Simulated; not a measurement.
**CrAuS$_{2}$: geometry relaxation (part 1 of 3)**

The run: geometry relaxation of CrAuS$_{2}$ (4 atoms in the cell). Method and program: DFT PBEsol, scalar-relativistic, plane waves, PAW, spin-polarised.

The structure derives from a Materials Project entry. It belongs to a series of runs on one base structure; here: structure listed in a database for this formula (R-3m, No. 166). Figures and captions count atoms from 1; the log counts them from 0 in places.

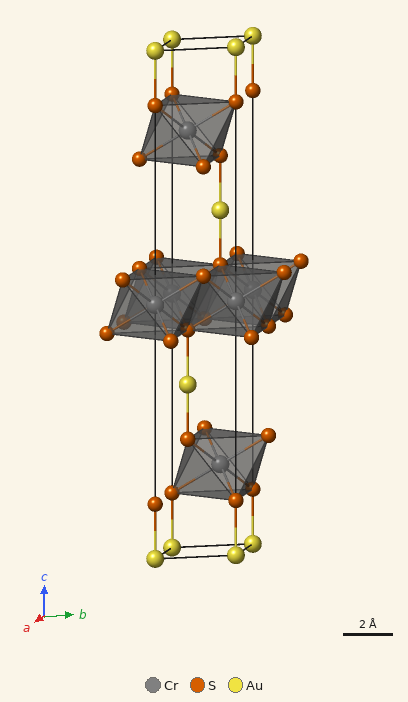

The structure as given in the input (polyhedral view of the cell 3 times as large as that of the calculation, set on its symmetry axes, seen slightly off an axis; polyhedra are completed across the faces of the cell). An atom can appear more than once, as a periodic image.

**Key numbers**

| quantity | value |
| --- | --- |
| outcome | converged |
| space group (tolerance 0.01 Å) | R-3m (166) |
| electrons treated | 45 |
| free energy | −18128.0472 eV |
| Fermi energy | 10.758 eV |
| gap on the k-point mesh | 0.21 eV |
| net moment of the cell | 3.00 μB |
| integrated absolute moment | 3.19 μB |
| pressure | 0.01 GPa |
| final volume | 73.51 Å³ |
| largest force (length of the vector) at the end | 0.007 eV/Å |
| final cell | a = 7.348 Å, b = 7.348 Å, c = 7.348 Å, α = 27.27°, β = 27.27°, γ = 27.27° |
| hardware | 1 thread of Intel Xeon @ 2.70GHz, 189 GiB of memory available, shared host |
| wall time | 5 min |
| peak memory | 0.88 GiB |

**Remarks**

Semilocal DFT without U tends to delocalise the d electrons of such compounds and to underestimate the gap. Spin–orbit coupling is left out, which matters for Au.

**The input**
```yaml
crystal:
  lattice:
    - [1.77062086, 1.0222684302, 7.1080330971]
    - [-1.77062086, 1.0222684302, 7.1080330971]
    - [0.0, -2.0445368604, 7.1080330971]
  atoms:
    - { symbol: Cr, position: [0.5, 0.5, 0.5], spin: 2.92 }
    - { symbol: S, position: [0.89231846, 0.89231846, 0.89231846] }
    - { symbol: S, position: [0.10768154, 0.10768154, 0.10768154] }
    - { symbol: Au, position: [0.0, 0.0, 0.0] }
basis:
  ecutwfc: 420
kpoints:
  mp_grid: { grid: [12, 12, 12] }
hamiltonian:
  xc: pbesol
scf:
  occupations: { method: gaussian, width: 0.02 }
output:
  forces: true
  stress: true
  eigenvalues: true
  populations: true
  write_density: true
  write_potential: true
  elf: true
  volumetric_format: npy
magnetization:
  spin_polarized: true
relax:
  adjacent_minimum: "off"
  f_tol: 0.01
  max_steps: 80
  cell: { stress_tol: 0.05 }
```

Launched with:
```bash
dft run input.yaml --threads 1 --pin off --max-ram 2560MiB --backend cpu --events-out ev --progress --plain --runs-dir out
```

**Log**
```
basis.fft_grid_basis auto: the FFT boxes are laid along the combinations [[1, -1, 0], [0, 1, 0], [0, -1, 1]] of the cell's own vectors, 3.541, 7.396 and 3.541 Å long. The dense box has 24×50×24 points. Along the cell's own vectors, as sized, it would have 50×50×50, 4.34 times as many. Of the 12 symmetry operations that the crystal satisfies within crystal.symmetry.tolerance (time reversal apart; of a slab, those that keep its plane) the dense box along the cell's own vectors carries 12, and the one as laid loses 8 of those. basis.fft_grid_basis: typed keeps the cell's own vectors: state it where this run's energies or levels are differenced outside the engine with another run's, or held beside a run that keeps those vectors. Those combinations have planes normal to reciprocal vector 3, as the cell's own vectors have. Each planar average written beside output.write_density, output.write_potential has a row for each plane of the box: 24. The volumetric files lie along those combinations, not along the cell's own vectors: a cube or XSF file states them, and fields.json those of NumPy files.
Engine: dft, x86_64-unknown-linux-gnu
Pseudopotentials: kind: paw
Pseudopotential: Cr, paw, valence charge 14, recommended cutoff 420 eV (normal), Cr.paw
Pseudopotential: S, paw, valence charge 6, recommended cutoff 420 eV (normal), S.paw
Pseudopotential: Au, paw, valence charge 19, recommended cutoff 420 eV (normal), Au.paw
Functional definition: PBEsol
  exchange = pbesol_x
  correlation = pbesol_c
Crystal: 4 atoms, lattice volume = 77.195 Å³
Basis set: ecut = 420 eV, 1487 PW (Γ), FFT grids on a1−a2, a2, −a2+a3, exchange–correlation on 48×100×48 points (8 copies of the dense FFT grid, shifted against one another)
Bands: 29, of which v1, the nominal top of the filled ones, is band 23 counted from 1 (22 counted from 0)
Symmetry: 12 space group operations
Space group: R-3m (ITA 166), of the structure as read, at distance tolerance 4.3e-5 Å
Magnetic group: BNS 166.97 (UNI 1327), of the structure as read, at distance tolerance 4.3e-5 Å
k-points: 189 of 1728
Non-local potential: Cr, projectors of the file, l = 0: 3, l = 1: 2, l = 2: 3, l = 3: 1
Non-local potential: S, projectors of the file, l = 0: 2, l = 1: 2, l = 2: 2
Non-local potential: Au, projectors of the file, l = 0: 3, l = 1: 2, l = 2: 2, l = 3: 1
PAW form: soft (Blöchl's): semilocal exchange-correlation on the pseudo side does not see the compensation charge
PAW frozen core: Cr, regenerated for the run's functional, and the local potential with it (the file was generated under x = pbe(κ = 0.804, μ = 0.2195149727645171), c = pbe(β = 0.06672455060314922))
PAW frozen core: S, regenerated for the run's functional, and the local potential with it (the file was generated under x = pbe(κ = 0.804, μ = 0.2195149727645171), c = pbe(β = 0.06672455060314922))
PAW frozen core: Au, regenerated for the run's functional, and the local potential with it (the file was generated under x = pbe(κ = 0.804, μ = 0.2195149727645171), c = pbe(β = 0.06672455060314922))
PAW one-centre angular grid: Cr, 590 points (default); XC on 64 Gauss nodes
PAW one-centre angular grid: S, 110 points (default); XC on 64 Gauss nodes
PAW one-centre angular grid: Au, 590 points (default); XC on 64 Gauss nodes
Initial density: superposition of atomic densities (chi_scale 0.1, normalization cell, long waves kept (reshape's long-wave potential 0.30 eV rms))
Starting moments: Σ|m| = 2.92 μB on 1 of 4 sites
Initial wavefunctions: pseudopotential atomic-orbital guess
Functional: x = pbesol(κ = 0.804, μ = 0.12345679012345678), c = pbesol(β = 0.046)
SCF iter   1: F=—  HF=-18134.534673 eV  |F-HF|=—  |Δ(HF+E_count)|=         —  Δρ=9.34e-2 (↑9.34e-2 ↓8.57e-2)  dr2=8.49e1  dr2_m=6.01e-2  M=2.260 μB ∫|m|=2.817 μB  β_m=0.30  ethr=3.10e-3  ⟨swp⟩=6.1  Hψ=47704  notcnv=0
Mixer restart at iter 1: flushing history
preconditioner: auto → Kerker (q_TF=auto, 2.494 Å⁻¹)  [metal: Δε(μ)=0.002 eV  Ē_g=7.731 eV  σ=0.020 eV  W_gap=0.05  n_scr=22 (ndim 8)  ℏωp=22.8 eV  f_vac=0.000  D(μ)=7.11/eV (n_scr^D=86)]
spin=Collinear: Kerker preconditioning applied to the charge; magnetization (m = ρ↑ − ρ↓) channel mixes plain (no charge-response kernel on spin).
SCF iter   2: F=—  HF=-18129.352759 eV  |F-HF|=—  |Δ(HF+E_count)|=    5.18e0  Δρ=3.06e-2 (↑2.85e-2 ↓3.06e-2)  dr2=8.03e0  dr2_m=9.48e-2  M=2.824 μB ∫|m|=2.963 μB  β_m=0.33  ethr=3.10e-3  ⟨swp⟩=3.0  Hψ=25837  notcnv=0  defer=539
SCF iter   3: F=—  HF=-18128.567029 eV  |F-HF|=—  |Δ(HF+E_count)|=   7.86e-1  Δρ=2.05e-2 (↑1.73e-2 ↓2.05e-2)  dr2=3.35e0  dr2_m=9.50e-2  M=3.000 μB ∫|m|=3.124 μB  β_m=0.47  ethr=3.10e-3  ⟨swp⟩=2.3  Hψ=17985  notcnv=0  defer=549
SCF iter   4: F=—  HF=-18128.136912 eV  |F-HF|=—  |Δ(HF+E_count)|=   4.30e-1  Δρ=7.89e-3 (↑6.65e-3 ↓7.89e-3)  dr2=7.62e-1  dr2_m=1.36e-2  M=3.000 μB ∫|m|=3.192 μB  β_m=0.54  ethr=3.10e-3  ⟨swp⟩=2.5  Hψ=16911  notcnv=0  defer=549
SCF iter   5: F=—  HF=-18128.028844 eV  |F-HF|=—  |Δ(HF+E_count)|=   1.08e-1  Δρ=3.86e-3 (↑3.86e-3 ↓3.59e-3)  dr2=1.28e-1  dr2_m=2.52e-3  M=3.000 μB ∫|m|=3.250 μB  β_m=0.77  ethr=1.69e-3  ⟨swp⟩=2.3  Hψ=16071  notcnv=0  defer=539
SCF iter   6: F=—  HF=-18128.002803 eV  |F-HF|=—  |Δ(HF+E_count)|=         —  Δρ=1.62e-3 (↑1.62e-3 ↓1.54e-3)  dr2=1.91e-2  dr2_m=7.83e-5  M=3.000 μB ∫|m|=3.272 μB  β_m=0.77  ethr=2.85e-4  ⟨swp⟩=3.0  Hψ=16728  notcnv=0  defer=539
Mixer restart at iter 6: flushing history
SCF iter   7: F=—  HF=-18128.002504 eV  |F-HF|=—  |Δ(HF+E_count)|=   2.99e-4  Δρ=9.98e-4 (↑9.98e-4 ↓6.59e-4)  dr2=5.70e-3  dr2_m=1.44e-4  M=3.000 μB ∫|m|=3.266 μB  β_m=0.82  ethr=4.25e-5  ⟨swp⟩=2.6  Hψ=17964  notcnv=0  defer=538
SCF iter   8: F=—  HF=-18128.001967 eV  |F-HF|=—  |Δ(HF+E_count)|=   5.37e-4  Δρ=7.26e-4 (↑7.26e-4 ↓4.49e-4)  dr2=3.93e-3  dr2_m=2.58e-5  M=3.000 μB ∫|m|=3.268 μB  β_m=0.80  ethr=1.27e-5  ⟨swp⟩=2.6  Hψ=19644  notcnv=0  defer=534
SCF iter   9: F=—  HF=-18128.001363 eV  |F-HF|=—  |Δ(HF+E_count)|=   6.03e-4  Δρ=5.23e-4 (↑5.23e-4 ↓3.24e-4)  dr2=8.10e-4  dr2_m=9.63e-6  M=3.000 μB ∫|m|=3.264 μB  β_m=0.75  ethr=8.74e-6  ⟨swp⟩=2.6  Hψ=17517  notcnv=0  defer=534
SCF iter  10: F=—  HF=-18128.001311 eV  |F-HF|=—  |Δ(HF+E_count)|=   5.26e-5  Δρ=1.49e-4 (↑1.11e-4 ↓1.49e-4)  dr2=5.77e-5  dr2_m=5.06e-6  M=3.000 μB ∫|m|=3.265 μB  β_m=0.88  ethr=1.80e-6  ⟨swp⟩=2.0  Hψ=19388  notcnv=0  defer=532
SCF iter  11: F=—  HF=-18128.001348 eV  |F-HF|=—  |Δ(HF+E_count)|=   3.73e-5  Δρ=7.10e-5 (↑7.10e-5 ↓3.16e-5)  dr2=6.69e-6  dr2_m=4.35e-7  M=3.000 μB ∫|m|=3.265 μB  β_m=0.94  ethr=1.28e-7  ⟨swp⟩=2.0  Hψ=15420  notcnv=0  defer=532
SCF iter  12: F=—  HF=-18128.001351 eV  |F-HF|=—  |Δ(HF+E_count)|=   2.54e-6  Δρ=3.19e-5 (↑3.19e-5 ↓1.21e-5)  dr2=1.66e-6  dr2_m=7.77e-8  M=3.000 μB ∫|m|=3.265 μB  β_m=0.97  ethr=1.49e-8  ⟨swp⟩=2.4  Hψ=15098  notcnv=0  defer=532
SCF iter  13: F=—  HF=-18128.001351 eV  |F-HF|=—  |Δ(HF+E_count)|=   1.43e-7  Δρ=2.34e-6 (↑2.34e-6 ↓2.10e-6)  dr2=1.60e-8  dr2_m=9.63e-11  M=3.000 μB ∫|m|=3.265 μB  β_m=0.98  ethr=3.69e-9  ⟨swp⟩=2.5  Hψ=17582  notcnv=0  defer=532
SCF iter  14: F=-18128.001351 eV  HF=-18128.001351 eV  |F-HF|=2.51e-10  |Δ(HF+E_count)|=   1.03e-8  Δρ=7.06e-7 (↑7.06e-7 ↓6.00e-7)  dr2=1.38e-9  dr2_m=6.02e-12  M=3.000 μB ∫|m|=3.265 μB  ethr=3.57e-11  ⟨swp⟩=12.0  Hψ=71007  notcnv=0
SCF 1 converged in 14 iterations: F = -18128.001351 eV  dr2 = 1.38e-9
  greatest PAW one-centre occupation: 1.001 electrons in one spin orbital (limit 2), on the Au atom at site 3 (counted from 0), in its partial waves of l = 0
relax step   1: F+E_penalty+E_count = -18128.00135063 eV  Δ(F+E_penalty+E_count) = +0.000e0 eV  max|allowed force component| = 2.477e-1 eV/Å  Δτ_max = 0.0000 Å  P = -3.808 GPa  Ω = 77.195 Å³  (14 SCF iters, dr2 threshold 1.00e-7 eV, accepted)
Crystal: 4 atoms, lattice volume = 74.374 Å³
Basis set: ecut = 420 eV, 1433 PW (Γ), FFT grids on a1−a2, a2, −a2+a3, exchange–correlation on 48×100×48 points (8 copies of the dense FFT grid, shifted against one another)
Initial density: handed on by an earlier stage of this run
Starting moments: Σ|m| = 2.92 μB on 1 of 4 sites; this step starts from the density that it was given
Initial wavefunctions: those handed on with the density
iter 1 solved again at ethr=1.09e-4 eV; its pass at ethr=3.10e-3 eV (dr2=4.92e-2 eV) is discarded
SCF iter   1: F=—  HF=-18128.052654 eV  |F-HF|=—  |Δ(HF+E_count)|=         —  Δρ=3.37e-3 (↑3.37e-3 ↓2.68e-3)  dr2=4.98e-2  dr2_m=2.98e-3  M=3.000 μB ∫|m|=3.211 μB  β_m=0.30  ethr=1.09e-4  ⟨swp⟩=1.1  Hψ=53139  notcnv=0
preconditioner: auto → Resta (q_TF=auto, 2.509 Å⁻¹)  ε∞=8.9  [insulator: Δε(μ)=0.335 eV  Ē_g=8.228 eV  σ=0.020 eV  W_gap=1.00  n_scr=22 (ndim 8)  ℏωp=23.2 eV  f_vac=0.002  D(μ)=0.00/eV (n_scr^D=0)  ε∞_Penn≈8.9]
spin=Collinear: Resta preconditioning applied to the charge; magnetization (m = ρ↑ − ρ↓) channel mixes plain (no charge-response kernel on spin).
SCF iter   2: F=—  HF=-18128.046491 eV  |F-HF|=—  |Δ(HF+E_count)|=   6.16e-3  Δρ=1.93e-3 (↑1.93e-3 ↓1.79e-3)  dr2=2.14e-2  dr2_m=1.34e-3  M=3.000 μB ∫|m|=3.211 μB  β_m=0.51  ethr=1.09e-4  ⟨swp⟩=2.0  Hψ=12740  notcnv=0
SCF iter   3: F=—  HF=-18128.044516 eV  |F-HF|=—  |Δ(HF+E_count)|=   1.97e-3  Δρ=6.00e-4 (↑5.96e-4 ↓6.00e-4)  dr2=1.72e-3  dr2_m=1.40e-4  M=3.000 μB ∫|m|=3.208 μB  β_m=0.66  ethr=4.75e-5  ⟨swp⟩=2.7  Hψ=16694  notcnv=0
SCF iter   4: F=—  HF=-18128.044201 eV  |F-HF|=—  |Δ(HF+E_count)|=   3.15e-4  Δρ=1.64e-4 (↑1.64e-4 ↓1.33e-4)  dr2=1.50e-4  dr2_m=1.03e-6  M=3.000 μB ∫|m|=3.207 μB  β_m=0.66  ethr=3.82e-6  ⟨swp⟩=2.3  Hψ=19643  notcnv=0  defer=1
SCF iter   5: F=—  HF=-18128.044158 eV  |F-HF|=—  |Δ(HF+E_count)|=   4.30e-5  Δρ=1.64e-4 (↑1.64e-4 ↓1.16e-4)  dr2=5.71e-5  dr2_m=6.46e-7  M=3.000 μB ∫|m|=3.206 μB  β_m=0.68  ethr=3.33e-7  ⟨swp⟩=2.5  Hψ=16436  notcnv=0  defer=13
SCF iter   6: F=—  HF=-18128.044188 eV  |F-HF|=—  |Δ(HF+E_count)|=   2.99e-5  Δρ=7.05e-5 (↑7.05e-5 ↓5.65e-5)  dr2=1.35e-5  dr2_m=6.94e-8  M=3.000 μB ∫|m|=3.206 μB  β_m=0.84  ethr=1.27e-7  ⟨swp⟩=1.7  Hψ=13045  notcnv=0  defer=2
SCF iter   7: F=—  HF=-18128.044192 eV  |F-HF|=—  |Δ(HF+E_count)|=   3.82e-6  Δρ=2.25e-5 (↑2.25e-5 ↓1.18e-5)  dr2=1.43e-6  dr2_m=3.30e-8  M=3.000 μB ∫|m|=3.206 μB  β_m=0.92  ethr=3.01e-8  ⟨swp⟩=2.1  Hψ=17354  notcnv=0  defer=2
SCF iter   8: F=—  HF=-18128.044192 eV  |F-HF|=—  |Δ(HF+E_count)|=   5.28e-8  Δρ=6.63e-6 (↑6.63e-6 ↓3.96e-6)  dr2=1.09e-7  dr2_m=2.38e-9  M=3.000 μB ∫|m|=3.206 μB  β_m=0.93  ethr=3.18e-9  ⟨swp⟩=1.4  Hψ=11321  notcnv=0  defer=2
SCF iter   9: F=-18128.044192 eV  HF=-18128.044192 eV  |F-HF|=8.00e-11  |Δ(HF+E_count)|=   5.54e-9  Δρ=6.23e-7 (↑6.23e-7 ↓5.57e-7)  dr2=1.46e-9  dr2_m=7.44e-12  M=3.000 μB ∫|m|=3.206 μB  ethr=2.43e-10  ⟨swp⟩=7.1  Hψ=62787  notcnv=0
SCF 2 converged in 9 iterations: F = -18128.044192 eV  dr2 = 1.46e-9
relax step   2: F+E_penalty+E_count = -18128.04419197 eV  Δ(F+E_penalty+E_count) = -4.284e-2 eV  max|allowed force component| = 1.508e-1 eV/Å  Δτ_max = 0.0005 Å  P = -0.859 GPa  Ω = 74.374 Å³  energy of the carried Pulay correction = +5.887e-4 eV  (9 SCF iters, dr2 threshold 4.00e-7 eV, accepted)
Crystal: 4 atoms, lattice volume = 73.456 Å³
Basis set: ecut = 420 eV, 1427 PW (Γ), FFT grids on a1−a2, a2, −a2+a3, exchange–correlation on 48×100×48 points (8 copies of the dense FFT grid, shifted against one another)
iter 1 solved again at ethr=1.13e-5 eV; its pass at ethr=3.10e-3 eV (dr2=5.08e-3 eV) is discarded
SCF iter   1: F=—  HF=-18128.048205 eV  |F-HF|=—  |Δ(HF+E_count)|=         —  Δρ=1.59e-3 (↑1.59e-3 ↓8.03e-4)  dr2=4.94e-3  dr2_m=5.37e-4  M=3.000 μB ∫|m|=3.188 μB  β_m=0.65  ethr=1.13e-5  ⟨swp⟩=1.0  Hψ=52610  notcnv=0
preconditioner: auto → Resta (q_TF=auto, 2.514 Å⁻¹)  ε∞=8.9  [insulator: Δε(μ)=0.232 eV  Ē_g=8.307 eV  σ=0.020 eV  W_gap=1.00  n_scr=22 (ndim 8)  ℏωp=23.3 eV  f_vac=0.002  D(μ)=0.00/eV (n_scr^D=0)  ε∞_Penn≈8.9]
spin=Collinear: Resta preconditioning applied to the charge; magnetization (m = ρ↑ − ρ↓) channel mixes plain (no charge-response kernel on spin).
SCF iter   2: F=—  HF=-18128.046834 eV  |F-HF|=—  |Δ(HF+E_count)|=   1.37e-3  Δρ=4.48e-4 (↑3.70e-4 ↓4.48e-4)  dr2=7.02e-4  dr2_m=1.08e-5  M=3.000 μB ∫|m|=3.190 μB  β_m=0.46  ethr=1.10e-5  ⟨swp⟩=2.1  Hψ=17497  notcnv=0
SCF iter   3: F=—  HF=-18128.047291 eV  |F-HF|=—  |Δ(HF+E_count)|=   4.56e-4  Δρ=3.02e-4 (↑1.63e-4 ↓3.02e-4)  dr2=3.66e-4  dr2_m=1.68e-5  M=3.000 μB ∫|m|=3.188 μB  β_m=0.72  ethr=1.56e-6  ⟨swp⟩=2.4  Hψ=18490  notcnv=0
SCF iter   4: F=—  HF=-18128.047675 eV  |F-HF|=—  |Δ(HF+E_count)|=   3.84e-4  Δρ=1.91e-4 (↑1.27e-4 ↓1.91e-4)  dr2=1.98e-4  dr2_m=1.25e-6  M=3.000 μB ∫|m|=3.188 μB  β_m=0.86  ethr=8.13e-7  ⟨swp⟩=2.0  Hψ=14009  notcnv=0
SCF iter   5: F=—  HF=-18128.047739 eV  |F-HF|=—  |Δ(HF+E_count)|=   6.42e-5  Δρ=1.88e-4 (↑1.88e-4 ↓7.61e-5)  dr2=3.59e-5  dr2_m=3.72e-6  M=3.000 μB ∫|m|=3.186 μB  β_m=0.71  ethr=4.41e-7  ⟨swp⟩=2.0  Hψ=20833  notcnv=0
SCF iter   6: F=—  HF=-18128.047733 eV  |F-HF|=—  |Δ(HF+E_count)|=   5.57e-6  Δρ=9.05e-5 (↑9.05e-5 ↓3.81e-5)  dr2=1.14e-5  dr2_m=5.26e-7  M=3.000 μB ∫|m|=3.186 μB  β_m=0.86  ethr=7.98e-8  ⟨swp⟩=2.5  Hψ=17947  notcnv=0
SCF iter   7: F=—  HF=-18128.047748 eV  |F-HF|=—  |Δ(HF+E_count)|=   1.45e-5  Δρ=1.11e-5 (↑1.11e-5 ↓7.30e-6)  dr2=2.90e-7  dr2_m=3.93e-9  M=3.000 μB ∫|m|=3.186 μB  β_m=0.93  ethr=2.53e-8  ⟨swp⟩=2.0  Hψ=18070  notcnv=0
SCF iter   8: F=-18128.047748 eV  HF=-18128.047748 eV  |F-HF|=9.75e-10  |Δ(HF+E_count)|=   2.16e-7  Δρ=1.72e-6 (↑1.72e-6 ↓1.72e-6)  dr2=9.17e-9  dr2_m=2.65e-10  M=3.000 μB ∫|m|=3.186 μB  ethr=6.43e-10  ⟨swp⟩=5.9  Hψ=64741  notcnv=0
SCF 3 converged in 8 iterations: F = -18128.047748 eV  dr2 = 9.17e-9
relax step   3: F+E_penalty+E_count = -18128.04774810 eV  Δ(F+E_penalty+E_count) = -3.556e-3 eV  max|allowed force component| = 4.342e-3 eV/Å  Δτ_max = 0.0041 Å  P = +0.154 GPa  Ω = 73.456 Å³  energy of the carried Pulay correction = +7.848e-4 eV  (8 SCF iters, dr2 threshold 4.00e-7 eV, accepted)
Crystal: 4 atoms, lattice volume = 73.507 Å³
iter 1 solved again at ethr=3.69e-8 eV; its pass at ethr=3.10e-3 eV (dr2=1.66e-5 eV) is discarded
```
